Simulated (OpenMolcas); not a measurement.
Multiconfigurational calculation, with input and output: Ir⁵⁺

- system: Ir⁵⁺.
- method: state-averaged MS-CASPT2, IPEA shift 0.5, imaginary shift 0.4 hartree, closed shells 5s 5p correlated, active space 4 electrons in the shell 5d, basis ANO-RCC-VDZ, DKH2 scalar Hamiltonian, spin-orbit coupling by RASSI with atomic mean-field integrals (OpenMolcas)

## Results in brief

```tsv
quantity	value
outcome	converged; degenerate states are split by up to 356 cm⁻¹
lowest level	5d⁴ ⁵D₀
first excited level	5d⁴ ⁵D₁, 6,184 cm⁻¹
energy of the lowest spin-free term	−17805.22105 hartree
energy of the lowest spin-orbit level	−17805.30546 hartree
CASPT2 correlation energy	−0.0571 hartree
largest spread among components of a term	355.7 cm⁻¹
lowest reference weight	0.984
hardware	1 thread of Arm Neoverse V2, 24 GiB of memory available, shared host
wall time	9 s
```

## Remarks

The components of ¹I, which symmetry makes degenerate, are split by 356 cm⁻¹ in CASPT2, and those of 10 more by over 50 cm⁻¹. This is an artefact; the levels of such states rest on averages and are uncertain by about as much. Limits: small basis contracted for the neutral atom, rough for a high charge; only configurations of the active space are included.

## Input
```
&GATEWAY
Coord
1

Ir 0.0 0.0 0.0
Basis=ANO-RCC-VDZ
Group=XYZ
NoMove
AngMom=0.0 0.0 0.0
AMFI
&SEWARD
&RASSCF
FileOrb=start.orb
Symmetry=1
Spin=5
nActEl=4 0 0
Inactive=15 19
Ras2=5 0
CIRoot=5 5 1
SDav=5
CIMx=300
Iter=120 100
PrWF=0.3
OrbListing=Nothing
MaxOrb=0
Atom
>>> COPY $Project.JobIph JOB001
&RASSCF
FileOrb=start.orb
Symmetry=1
Spin=3
nActEl=4 0 0
Inactive=15 19
Ras2=5 0
CIRoot=45 45 1
SDav=45
CIMx=300
Iter=120 100
PrWF=0.3
OrbListing=Nothing
MaxOrb=0
Atom
CIOnly
>>> COPY $Project.JobIph JOB002
&RASSCF
FileOrb=start.orb
Symmetry=1
Spin=1
nActEl=4 0 0
Inactive=15 19
Ras2=5 0
CIRoot=50 50 1
SDav=50
CIMx=300
Iter=120 100
PrWF=0.3
OrbListing=Nothing
MaxOrb=0
Atom
CIOnly
>>> COPY $Project.JobIph JOB003
&RASSI
NrOfJobIphs=3 5 45 49
1 2 3 4 5
1 2 3 4 5 6 7 8 9 10 11 12 13 14 15 16 17 18 19 20 21 22 23 24 25 26 27
28 29 30 31 32 33 34 35 36 37 38 39 40 41 42 43 44 45
1 2 3 4 5 6 7 8 9 10 11 12 13 14 15 16 17 18 19 20 21 22 23 24 25 26 27
28 29 30 31 32 33 34 35 36 37 38 39 40 41 42 43 44 45 46 47 48 49
IphNames
JOB001
JOB002
JOB003
EJob
SpinOrbit
DIPRint=1.0
SOCoupling=1000.0
Subsets=2
MEES
Property=10
'ANGMOM' 1 'ANGMOM' 2 'ANGMOM' 3 'MLTPL  1' 1 'MLTPL  1' 2 'MLTPL  1' 3
'AMFI' 1 'AMFI' 2 'AMFI' 3 'MLTPL  2' 6
SOProperty=3
'ANGMOM' 1 'ANGMOM' 2 'ANGMOM' 3
>>> COPY JOB001 $Project.JobIph
&CASPT2
Multistate=5 1 2 3 4 5
Frozen=14 16
IPEA=0.5
Imaginary=0.4
MaxIter=60
WThr=0.0 0.3 0.05
PrWF=0.5
NoMix
>>> COPY JOB002 $Project.JobIph
&CASPT2
Multistate=45 1 2 3 4 5 6 7 8 9 10 11 12 13 14 15 16 17 18 19 20 21 22
23 24 25 26 27 28 29 30 31 32 33 34 35 36 37 38 39 40 41 42 43 44 45
Frozen=14 16
IPEA=0.5
Imaginary=0.4
MaxIter=60
WThr=0.0 0.3 0.05
PrWF=0.5
NoMix
>>> COPY JOB003 $Project.JobIph
&CASPT2
Multistate=49 1 2 3 4 5 6 7 8 9 10 11 12 13 14 15 16 17 18 19 20 21 22
23 24 25 26 27 28 29 30 31 32 33 34 35 36 37 38 39 40 41 42 43 44 45 46
47 48 49
Frozen=14 16
IPEA=0.5
Imaginary=0.4
MaxIter=60
WThr=0.0 0.3 0.05
PrWF=0.5
NoMix
```

The file start.orb holds starting orbitals from an earlier step. A driver script formed the levels outside the program, from RASSI's spin-orbit matrix and the CASPT2 energies (for multi-state variants, the effective Hamiltonian), averaged over the components of each term or state. The log and the time are those of the CASPT2 step.

Launched with:
```bash
OMP_NUM_THREADS=1 MOLCAS_MEM=2252 MOLCAS_PROJECT=a pymolcas a.inp > a.log  # once for each step of the input, in one work folder
```

## The program's output (extracts)
```
--- CASPT2 ---
Orbital specifications:
      -----------------------

      Symmetry species                           1   2
                                                ag  au
      Frozen orbitals                           14  16
      Inactive orbitals                          1   3
      Active orbitals                            5   0
      Secondary orbitals                         7   6
      Deleted orbitals                           0   0
      Number of basis functions                 27  25
Type of calculation                        MS-CASPT2
      Fock operator                              state-specific
      IPEA shift                                 0.50
      Real shift                                 0.00
      Imaginary shift                            0.40
      The input orbitals will be transformed to quasi-canonical
Reference energy:      -17805.1639465822
      E2 (Non-variational):      -0.0568215878
      Shift correction:          -0.0002669071
      E2 (Variational):          -0.0570884950
      Total energy:          -17805.2210350772
      Residual norm:              0.0000003614
      Reference weight:           0.99069
      Contributions to the CASPT2 correlation energy
      Active & Virtual Only:         -0.0017675762
      One Inactive Excited:          -0.0112200754
      Two Inactive Excited:          -0.0438339362
Reference energy:      -17805.1639465822
      E2 (Non-variational):      -0.0568102251
      Shift correction:          -0.0002666780
      E2 (Variational):          -0.0570769030
      Total energy:          -17805.2210234853
      Residual norm:              0.0000003604
      Reference weight:           0.99069
      Contributions to the CASPT2 correlation energy
      Active & Virtual Only:         -0.0017675855
      One Inactive Excited:          -0.0112087037
      Two Inactive Excited:          -0.0438339359
::    CASPT2 Root  1     Total energy: -17805.22103508
::    CASPT2 Root  2     Total energy: -17805.22102349
::    CASPT2 Root  3     Total energy: -17805.22103383
::    CASPT2 Root  4     Total energy: -17805.22104126
::    CASPT2 Root  5     Total energy: -17805.22110382
::    MS-CASPT2 Root  1     Total energy: -17805.22110549
::    MS-CASPT2 Root  2     Total energy: -17805.22105899
::    MS-CASPT2 Root  3     Total energy: -17805.22103974
::    MS-CASPT2 Root  4     Total energy: -17805.22102523
::    MS-CASPT2 Root  5     Total energy: -17805.22100803
--- CASPT2 ---
Orbital specifications:
      -----------------------

      Symmetry species                           1   2
                                                ag  au
      Frozen orbitals                           14  16
      Inactive orbitals                          1   3
      Active orbitals                            5   0
      Secondary orbitals                         7   6
      Deleted orbitals                           0   0
      Number of basis functions                 27  25
Type of calculation                        MS-CASPT2
      Fock operator                              state-specific
      IPEA shift                                 0.50
      Real shift                                 0.00
      Imaginary shift                            0.40
      The input orbitals will be transformed to quasi-canonical
Reference energy:      -17805.0750760053
      E2 (Non-variational):      -0.0513825140
      Shift correction:          -0.0002542134
      E2 (Variational):          -0.0516367274
      Total energy:          -17805.1267127327
      Residual norm:              0.0000004016
      Reference weight:           0.99163
      Contributions to the CASPT2 correlation energy
      Active & Virtual Only:         -0.0022404875
      One Inactive Excited:          -0.0091266977
      Two Inactive Excited:          -0.0400153288
Reference energy:      -17805.0750760053
      E2 (Non-variational):      -0.0514048711
      Shift correction:          -0.0002546104
      E2 (Variational):          -0.0516594815
      Total energy:          -17805.1267354868
      Residual norm:              0.0000004027
      Reference weight:           0.99163
      Contributions to the CASPT2 correlation energy
      Active & Virtual Only:         -0.0022426433
      One Inactive Excited:          -0.0091306959
      Two Inactive Excited:          -0.0400315318
::    CASPT2 Root  1     Total energy: -17805.12671273
::    CASPT2 Root  2     Total energy: -17805.12673549
::    CASPT2 Root  3     Total energy: -17805.12677052
::    CASPT2 Root  4     Total energy: -17805.12669133
::    CASPT2 Root  5     Total energy: -17805.12684500
::    CASPT2 Root  6     Total energy: -17805.12665044
::    CASPT2 Root  7     Total energy: -17805.12678258
::    CASPT2 Root  8     Total energy: -17805.12673300
::    CASPT2 Root  9     Total energy: -17805.12688920
::    CASPT2 Root 10     Total energy: -17805.12668946
::    CASPT2 Root 11     Total energy: -17805.12661823
::    CASPT2 Root 12     Total energy: -17805.13411416
::    CASPT2 Root 13     Total energy: -17805.13411382
::    CASPT2 Root 14     Total energy: -17805.13414392
::    CASPT2 Root 15     Total energy: -17805.12530424
::    CASPT2 Root 16     Total energy: -17805.12518977
::    CASPT2 Root 17     Total energy: -17805.12513780
::    CASPT2 Root 18     Total energy: -17805.12540613
::    CASPT2 Root 19     Total energy: -17805.12514593
::    CASPT2 Root 20     Total energy: -17805.12518706
::    CASPT2 Root 21     Total energy: -17805.12522781
::    CASPT2 Root 22     Total energy: -17805.11174635
::    CASPT2 Root 23     Total energy: -17805.11175242
::    CASPT2 Root 24     Total energy: -17805.11178334
::    CASPT2 Root 25     Total energy: -17805.11181577
::    CASPT2 Root 26     Total energy: -17805.11181506
::    CASPT2 Root 27     Total energy: -17805.11186790
::    CASPT2 Root 28     Total energy: -17805.11184784
::    CASPT2 Root 29     Total energy: -17805.11177834
::    CASPT2 Root 30     Total energy: -17805.11180372
--- CASPT2 ---
Orbital specifications:
      -----------------------

      Symmetry species                           1   2
                                                ag  au
      Frozen orbitals                           14  16
      Inactive orbitals                          1   3
      Active orbitals                            5   0
      Secondary orbitals                         7   6
      Deleted orbitals                           0   0
      Number of basis functions                 27  25
Type of calculation                        MS-CASPT2
      Fock operator                              state-specific
      IPEA shift                                 0.50
      Real shift                                 0.00
      Imaginary shift                            0.40
      The input orbitals will be transformed to quasi-canonical
Reference energy:      -17805.0306407168
      E2 (Non-variational):      -0.0490290227
      Shift correction:          -0.0002357549
      E2 (Variational):          -0.0492647777
      Total energy:          -17805.0799054945
      Residual norm:              0.0000004028
      Reference weight:           0.99209
      Contributions to the CASPT2 correlation energy
      Active & Virtual Only:         -0.0022741319
      One Inactive Excited:          -0.0086746794
      Two Inactive Excited:          -0.0380802114
Reference energy:      -17805.0306407168
      E2 (Non-variational):      -0.0490764307
      Shift correction:          -0.0002359233
      E2 (Variational):          -0.0493123540
      Total energy:          -17805.0799530708
      Residual norm:              0.0000003947
      Reference weight:           0.99207
      Contributions to the CASPT2 correlation energy
      Active & Virtual Only:         -0.0022661379
      One Inactive Excited:          -0.0086692090
      Two Inactive Excited:          -0.0381410837
::    CASPT2 Root  1     Total energy: -17805.07990549
::    CASPT2 Root  2     Total energy: -17805.07995307
::    CASPT2 Root  3     Total energy: -17805.07985193
::    CASPT2 Root  4     Total energy: -17805.07996531
::    CASPT2 Root  5     Total energy: -17805.07992618
::    CASPT2 Root  6     Total energy: -17805.07995128
::    CASPT2 Root  7     Total energy: -17805.07983125
::    CASPT2 Root  8     Total energy: -17805.07983994
::    CASPT2 Root  9     Total energy: -17805.08005105
::    CASPT2 Root 10     Total energy: -17805.08019810
::    CASPT2 Root 11     Total energy: -17805.08016219
::    CASPT2 Root 12     Total energy: -17805.07992655
::    CASPT2 Root 13     Total energy: -17805.07994570
::    CASPT2 Root 14     Total energy: -17805.08744719
::    CASPT2 Root 15     Total energy: -17805.08731404
::    CASPT2 Root 16     Total energy: -17805.08717660
::    CASPT2 Root 17     Total energy: -17805.08747079
::    CASPT2 Root 18     Total energy: -17805.08753696
::    CASPT2 Root 19     Total energy: -17805.08718069
::    CASPT2 Root 20     Total energy: -17805.08751586
::    CASPT2 Root 21     Total energy: -17805.08744732
::    CASPT2 Root 22     Total energy: -17805.08744341
::    CASPT2 Root 23     Total energy: -17805.07947499
::    CASPT2 Root 24     Total energy: -17805.06211609
::    CASPT2 Root 25     Total energy: -17805.06201449
::    CASPT2 Root 26     Total energy: -17805.06202994
::    CASPT2 Root 27     Total energy: -17805.06219726
::    CASPT2 Root 28     Total energy: -17805.06210313
::    CASPT2 Root 29     Total energy: -17805.03458156
::    CASPT2 Root 30     Total energy: -17805.03465896
```

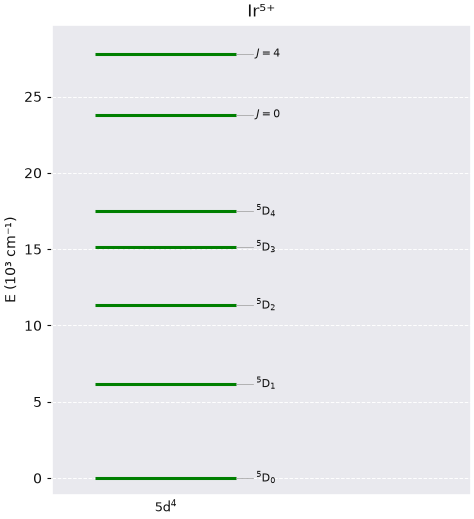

Level diagram of Ir⁵⁺. The lowest level is 5d⁴ ⁵D₀. The first excited level, 5d⁴ ⁵D₁, lies at 6,180 cm⁻¹. The ground term spreads over 17,500 cm⁻¹ in the order J = 0, 1, 2, 3, 4, a normal multiplet. All levels drawn have even parity, so no electric dipole line joins them. The leading LS term holds 68 % of a level on average, 59 % of the ground level. Spin-orbit coupling puts the ground level 18,500 cm⁻¹ below the lowest spin-free term.

| Configuration | Level | E (cm⁻¹) | Landé g |
| --- | --- | --- | --- |
| 5d⁴ | ⁵D₀ | 0 | – |
| 5d⁴ | ⁵D₁ | 6,184 | 1.500 |
| 5d⁴ | ⁵D₂ | 11,330 | 1.471 |
| 5d⁴ | ⁵D₃ | 15,130 | 1.447 |
| 5d⁴ | ⁵D₄ | 17,490 | 1.383 |
| 5d⁴ | J = 0 (even, mixed) | 23,780 | – |
| 5d⁴ | J = 4 (even, mixed) | 27,760 | 1.001 |
